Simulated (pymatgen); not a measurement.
# X-ray and neutron powder patterns of SiS₂

SiS₂ in the monoclinic space group P2₁/c, a = 6.424 Å, b = 7.947 Å, c = 5.880 Å and β = 104.1° (computed by DFT). The two patterns below are simulations from the same structure, for Cu Kα radiation (1.5418 Å) and neutrons of 1.5402 Å (without magnetic scattering). The axis Q = 4π sin θ/λ doesn’t depend on the wavelength, so lines of the same planes stand at the same place.

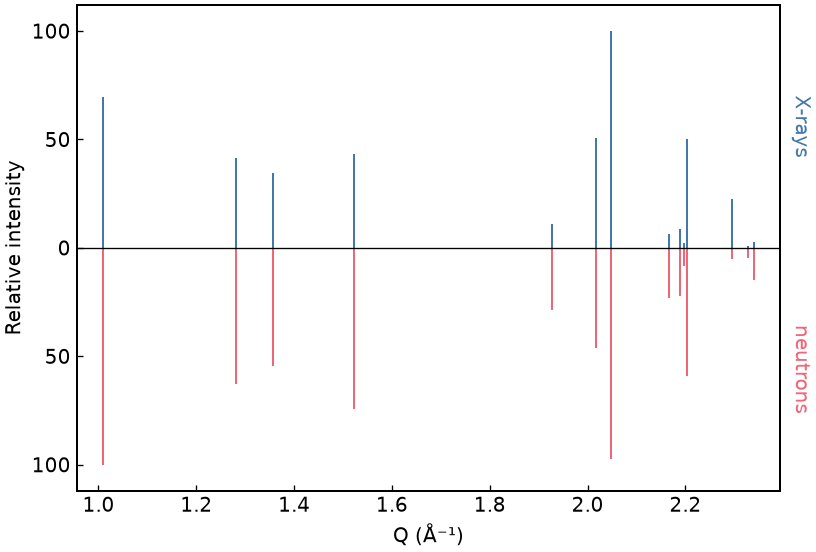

In the range that both cover, (121̄) (d = 3.069 Å) is the strongest line with X-rays and (100) (d = 6.231 Å) with neutrons. (111̄) goes from 43 % with X-rays to 74 % with neutrons. X-rays scatter from electrons, so S with 16 of them outweighs Si with 14, and the atoms' scattering falls off towards high Q. Neutrons scatter from nuclei, without such a fall-off, and with scattering lengths that have nothing to do with the number of electrons: 2.8 fm for S and 4.1 fm for Si. The X-ray pattern was computed with the atoms at rest, the neutron pattern with B factors of 0.4 to 0.5 Å². Both patterns are scaled to their strongest line in the range shown; lines under about 2 % are missing. The run says nothing on whether this crystal structure is the stable one.

Run times and hardware (pymatgen, SiS2), all on 1 thread of Arm Neoverse V2, shared host:

| run | wall time |
| --- | --- |
| X-ray powder pattern | 1.3 s |
| neutron powder pattern | 1.3 s |
